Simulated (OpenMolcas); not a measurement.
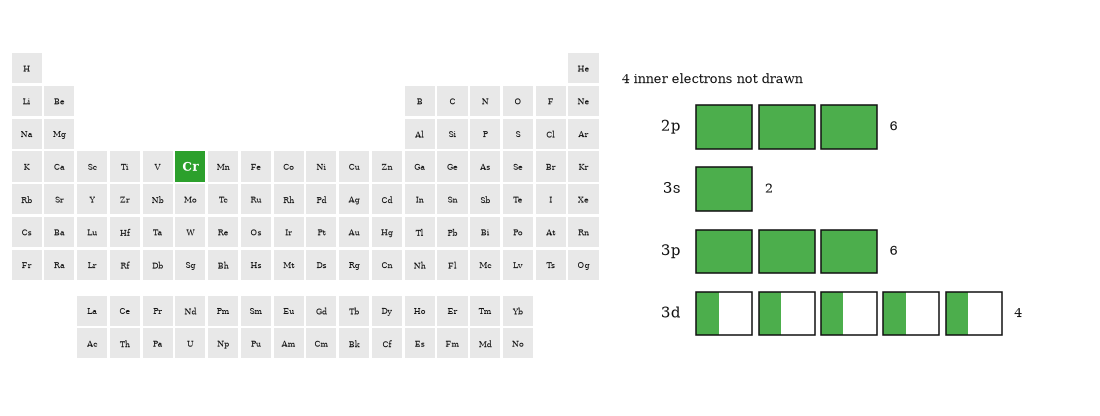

Fig. 1: Left, the place of chromium in the periodic table; right, the outer shells of the leading configuration of the lowest level: a box for each of the 2l + 1 orbitals, shaded by the share of the shell that is filled, with the electron count at the right.

Run report: Cr²⁺, multiconfigurational calculation

System: Cr²⁺, among 5 point charges of −1.5 e at 1.84 Å, trigonal bipyramid (D3h), axial distortion 1.26, whose field is part of the energies.
Method: state-averaged SS-CASPT2, IPEA shift 0.25, imaginary shift 0.1 hartree, closed shells 3s 3p correlated, active space 4 electrons in the shell 3d, basis ANO-RCC-VDZP, DKH2 scalar Hamiltonian, spin-orbit coupling by RASSI with atomic mean-field integrals (OpenMolcas).

## Input file
```
&GATEWAY
Coord
1

Cr 0.0 0.0 0.0
Basis=ANO-RCC-VDZP
Group=NoSym
NoMove
AngMom=0.0 0.0 0.0
AMFI
XField
5 Angstrom 0
1.840000 0.000000 0.000000 -1.500000
-0.920000 1.593487 0.000000 -1.500000
-0.920000 -1.593487 0.000000 -1.500000
0.000000 0.000000 2.318400 -1.500000
0.000000 0.000000 -2.318400 -1.500000
&SEWARD
&RASSCF
FileOrb=start.orb
Symmetry=1
Spin=5
nActEl=4 0 0
Inactive=9
Ras2=5
CIRoot=5 5 1
SDav=5
CIMx=300
Iter=120 100
PrWF=0.3
OrbListing=Nothing
MaxOrb=0
>>> COPY $Project.JobIph JOB001
&RASSCF
FileOrb=start.orb
Symmetry=1
Spin=3
nActEl=4 0 0
Inactive=9
Ras2=5
CIRoot=45 45 1
SDav=45
CIMx=300
Iter=120 100
PrWF=0.3
OrbListing=Nothing
MaxOrb=0
>>> COPY $Project.JobIph JOB002
&RASSCF
FileOrb=start.orb
Symmetry=1
Spin=1
nActEl=4 0 0
Inactive=9
Ras2=5
CIRoot=50 50 1
SDav=50
CIMx=300
Iter=120 100
PrWF=0.3
OrbListing=Nothing
MaxOrb=0
>>> COPY $Project.JobIph JOB003
&RASSI
NrOfJobIphs=3 5 45 50
1 2 3 4 5
1 2 3 4 5 6 7 8 9 10 11 12 13 14 15 16 17 18 19 20 21 22 23 24 25 26 27
28 29 30 31 32 33 34 35 36 37 38 39 40 41 42 43 44 45
1 2 3 4 5 6 7 8 9 10 11 12 13 14 15 16 17 18 19 20 21 22 23 24 25 26 27
28 29 30 31 32 33 34 35 36 37 38 39 40 41 42 43 44 45 46 47 48 49 50
IphNames
JOB001
JOB002
JOB003
EJob
SpinOrbit
DIPRint=1.0
SOCoupling=1000.0
Subsets=2
Property=9
'ANGMOM' 1 'ANGMOM' 2 'ANGMOM' 3 'MLTPL  1' 1 'MLTPL  1' 2 'MLTPL  1' 3
'AMFI' 1 'AMFI' 2 'AMFI' 3
SOProperty=3
'ANGMOM' 1 'ANGMOM' 2 'ANGMOM' 3
>>> COPY JOB001 $Project.JobIph
&CASPT2
Multistate=5 1 2 3 4 5
NoMult
Frozen=5
IPEA=0.25
Imaginary=0.1
MaxIter=60
WThr=0.0 0.3 0.05
PrWF=0.5
NoMix
>>> COPY JOB002 $Project.JobIph
&CASPT2
Multistate=45 1 2 3 4 5 6 7 8 9 10 11 12 13 14 15 16 17 18 19 20 21 22
23 24 25 26 27 28 29 30 31 32 33 34 35 36 37 38 39 40 41 42 43 44 45
NoMult
Frozen=5
IPEA=0.25
Imaginary=0.1
MaxIter=60
WThr=0.0 0.3 0.05
PrWF=0.5
NoMix
>>> COPY JOB003 $Project.JobIph
&CASPT2
Multistate=50 1 2 3 4 5 6 7 8 9 10 11 12 13 14 15 16 17 18 19 20 21 22
23 24 25 26 27 28 29 30 31 32 33 34 35 36 37 38 39 40 41 42 43 44 45 46
47 48 49 50
NoMult
Frozen=5
IPEA=0.25
Imaginary=0.1
MaxIter=60
WThr=0.0 0.3 0.05
PrWF=0.5
NoMix
```

The file start.orb holds starting orbitals from an earlier step. A driver script formed the levels outside the program, from RASSI's spin-orbit matrix and the CASPT2 energies (for multi-state variants, the effective Hamiltonian), averaged over the components of each term or state. The log and the time are those of the CASPT2 step.

Command:
```bash
OMP_NUM_THREADS=1 MOLCAS_MEM=1689 MOLCAS_PROJECT=a pymolcas a.inp > a.log  # once for each step of the input, in one work folder
```

## The program's output (extracts)
```
--- CASPT2 ---
Orbital specifications:
      -----------------------

      Symmetry species                           1
                                                 a
      Frozen orbitals                            5
      Inactive orbitals                          4
      Active orbitals                            5
      Secondary orbitals                        20
      Deleted orbitals                           0
      Number of basis functions                 34
Type of calculation                        SS-CASPT2
      Fock operator                              state-specific
      IPEA shift                                 0.25
      Real shift                                 0.00
      Imaginary shift                            0.10
      The input orbitals will be transformed to quasi-canonical
Reference energy:       -1052.8411795460
      E2 (Non-variational):      -0.3049259393
      Shift correction:          -0.0002098133
      E2 (Variational):          -0.3051357526
      Total energy:           -1053.1463152986
      Residual norm:              0.0000000524
      Reference weight:           0.94367
      Contributions to the CASPT2 correlation energy
      Active & Virtual Only:         -0.0456074886
      One Inactive Excited:          -0.1429009504
      Two Inactive Excited:          -0.1164175003
Reference energy:       -1052.8411795431
      E2 (Non-variational):      -0.3037666278
      Shift correction:          -0.0001916041
      E2 (Variational):          -0.3039582318
      Total energy:           -1053.1451377749
      Residual norm:              0.0000008357
      Reference weight:           0.94460
      Contributions to the CASPT2 correlation energy
      Active & Virtual Only:         -0.0448759072
      One Inactive Excited:          -0.1424993432
      Two Inactive Excited:          -0.1163913774
::    CASPT2 Root  1     Total energy:  -1053.14631530
::    CASPT2 Root  2     Total energy:  -1053.14513777
::    CASPT2 Root  3     Total energy:  -1053.14701522
::    CASPT2 Root  4     Total energy:  -1053.12933021
::    CASPT2 Root  5     Total energy:  -1053.12932791
--- CASPT2 ---
Orbital specifications:
      -----------------------

      Symmetry species                           1
                                                 a
      Frozen orbitals                            5
      Inactive orbitals                          4
      Active orbitals                            5
      Secondary orbitals                        20
      Deleted orbitals                           0
      Number of basis functions                 34
Type of calculation                        SS-CASPT2
      Fock operator                              state-specific
      IPEA shift                                 0.25
      Real shift                                 0.00
      Imaginary shift                            0.10
      The input orbitals will be transformed to quasi-canonical
Reference energy:       -1052.7636516596
      E2 (Non-variational):      -0.3116902120
      Shift correction:          -0.0003753733
      E2 (Variational):          -0.3120655853
      Total energy:           -1053.0757172449
      Residual norm:              0.0000007737
      Reference weight:           0.94051
      Contributions to the CASPT2 correlation energy
      Active & Virtual Only:         -0.0492695972
      One Inactive Excited:          -0.1473997030
      Two Inactive Excited:          -0.1150209117
Reference energy:       -1052.7628212752
      E2 (Non-variational):      -0.3125590097
      Shift correction:          -0.0005649379
      E2 (Variational):          -0.3131239476
      Total energy:           -1053.0759452229
      Residual norm:              0.0000007784
      Reference weight:           0.93769
      Contributions to the CASPT2 correlation energy
      Active & Virtual Only:         -0.0501886074
      One Inactive Excited:          -0.1473764809
      Two Inactive Excited:          -0.1149939214
::    CASPT2 Root  1     Total energy:  -1053.07571724
::    CASPT2 Root  2     Total energy:  -1053.07594522
::    CASPT2 Root  3     Total energy:  -1053.07581054
::    CASPT2 Root  4     Total energy:  -1053.07580372
::    CASPT2 Root  5     Total energy:  -1053.07100091
::    CASPT2 Root  6     Total energy:  -1053.07089660
::    CASPT2 Root  7     Total energy:  -1053.06641210
::    CASPT2 Root  8     Total energy:  -1053.06640072
::    CASPT2 Root  9     Total energy:  -1053.06923713
::    CASPT2 Root 10     Total energy:  -1053.07174805
::    CASPT2 Root 11     Total energy:  -1053.06389655
::    CASPT2 Root 12     Total energy:  -1053.06386364
::    CASPT2 Root 13     Total energy:  -1053.05427747
::    CASPT2 Root 14     Total energy:  -1053.05428142
::    CASPT2 Root 15     Total energy:  -1053.05538045
::    CASPT2 Root 16     Total energy:  -1053.05539566
::    CASPT2 Root 17     Total energy:  -1053.05379481
::    CASPT2 Root 18     Total energy:  -1053.05603296
::    CASPT2 Root 19     Total energy:  -1053.05595211
::    CASPT2 Root 20     Total energy:  -1053.04847463
::    CASPT2 Root 21     Total energy:  -1053.05156922
::    CASPT2 Root 22     Total energy:  -1053.05162784
::    CASPT2 Root 23     Total energy:  -1053.04876795
::    CASPT2 Root 24     Total energy:  -1053.04381223
::    CASPT2 Root 25     Total energy:  -1053.04376420
::    CASPT2 Root 26     Total energy:  -1053.04229312
::    CASPT2 Root 27     Total energy:  -1053.04243876
::    CASPT2 Root 28     Total energy:  -1053.02697156
::    CASPT2 Root 29     Total energy:  -1053.03486084
::    CASPT2 Root 30     Total energy:  -1053.03495536
--- CASPT2 ---
Orbital specifications:
      -----------------------

      Symmetry species                           1
                                                 a
      Frozen orbitals                            5
      Inactive orbitals                          4
      Active orbitals                            5
      Secondary orbitals                        20
      Deleted orbitals                           0
      Number of basis functions                 34
Type of calculation                        SS-CASPT2
      Fock operator                              state-specific
      IPEA shift                                 0.25
      Real shift                                 0.00
      Imaginary shift                            0.10
      The input orbitals will be transformed to quasi-canonical
Reference energy:       -1052.7251549440
      E2 (Non-variational):      -0.3124747510
      Shift correction:          -0.0001618647
      E2 (Variational):          -0.3126366157
      Total energy:           -1053.0377915597
      Residual norm:              0.0000003625
      Reference weight:           0.94319
      Contributions to the CASPT2 correlation energy
      Active & Virtual Only:         -0.0487175553
      One Inactive Excited:          -0.1504757664
      Two Inactive Excited:          -0.1132814293
Reference energy:       -1052.7198594091
      E2 (Non-variational):      -0.3229878421
      Shift correction:          -0.0005960211
      E2 (Variational):          -0.3235838633
      Total energy:           -1053.0434432724
      Residual norm:              0.0000004540
      Reference weight:           0.93590
      Contributions to the CASPT2 correlation energy
      Active & Virtual Only:         -0.0553430938
      One Inactive Excited:          -0.1466438167
      Two Inactive Excited:          -0.1210009316
::    CASPT2 Root  1     Total energy:  -1053.03779156
::    CASPT2 Root  2     Total energy:  -1053.04344327
::    CASPT2 Root  3     Total energy:  -1053.03512324
::    CASPT2 Root  4     Total energy:  -1053.03508630
::    CASPT2 Root  5     Total energy:  -1053.04353276
::    CASPT2 Root  6     Total energy:  -1053.03199946
::    CASPT2 Root  7     Total energy:  -1053.03176930
::    CASPT2 Root  8     Total energy:  -1053.02643288
::    CASPT2 Root  9     Total energy:  -1053.02663018
::    CASPT2 Root 10     Total energy:  -1053.03323924
::    CASPT2 Root 11     Total energy:  -1053.03352218
::    CASPT2 Root 12     Total energy:  -1053.03344164
::    CASPT2 Root 13     Total energy:  -1053.03349966
::    CASPT2 Root 14     Total energy:  -1053.01465436
::    CASPT2 Root 15     Total energy:  -1053.01473028
::    CASPT2 Root 16     Total energy:  -1053.01402939
::    CASPT2 Root 17     Total energy:  -1053.02910789
::    CASPT2 Root 18     Total energy:  -1053.01372310
::    CASPT2 Root 19     Total energy:  -1053.02002188
::    CASPT2 Root 20     Total energy:  -1053.02002497
::    CASPT2 Root 21     Total energy:  -1053.01062241
::    CASPT2 Root 22     Total energy:  -1052.99230890
::    CASPT2 Root 23     Total energy:  -1052.99198984
::    CASPT2 Root 24     Total energy:  -1052.99919983
::    CASPT2 Root 25     Total energy:  -1052.99928111
::    CASPT2 Root 26     Total energy:  -1052.99998266
::    CASPT2 Root 27     Total energy:  -1052.98481153
::    CASPT2 Root 28     Total energy:  -1052.98482434
::    CASPT2 Root 29     Total energy:  -1052.97842632
::    CASPT2 Root 30     Total energy:  -1052.97474888
```

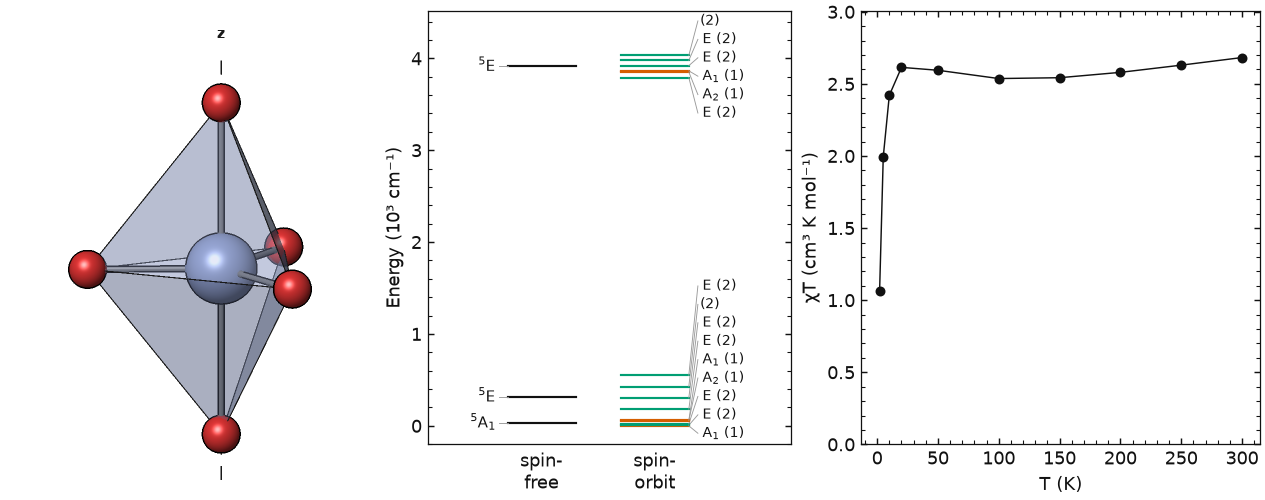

Fig. 2: Cr²⁺ (3d⁴) among 5 point charges of −1.5 e at 1.84 Å, arranged as: trigonal bipyramid (D3h), axial distortion 1.26, with its levels and susceptibility. Labels give the representation in O, Td, D4 or D3 as the site allows (double group for half-integer spin) where it could be assigned and, in brackets, the degeneracy; spin-free states, where drawn, share the zero of the spin-orbit levels. Powder susceptibility by Van Vleck's formula. The ground level is A₁, non-degenerate, 100 % from states of spin multiplicity 5. The next level lies at 6.6 cm⁻¹ (E). The lowest spin-free state is ⁵A₁, from the free-ion D term; of the same spin there follow at 283 cm⁻¹ (⁵E) and 3,880 cm⁻¹ (⁵E) above it. χT is 1.06 cm³ K mol⁻¹ at 2 K and 2.68 at 300 K, an effective moment of 4.63 μB.

## Results in brief

- outcome: converged; degenerate states are split by up to 258 cm⁻¹
- energy of the lowest spin-free term: −1053.14702 hartree
- energy of the lowest spin-orbit level: −1053.14718 hartree
- CASPT2 correlation energy: −0.3058 hartree
- largest spread among components of a term: 258.4 cm⁻¹
- lowest reference weight: 0.917
- hardware: 1 thread of Intel Xeon (Granite Rapids), 64 GiB of memory available, shared host
- wall time: 6.3 s

## Notes

The components of ⁵E, which symmetry makes degenerate, are split by 258 cm⁻¹ in CASPT2, and those of 4 more by over 50 cm⁻¹. This is an artefact; the levels of such states rest on averages and are uncertain by about as much. To bear in mind: point charges lack covalency, field too small at true ligand charges; small active space favours high spin, ground spin may be wrong.
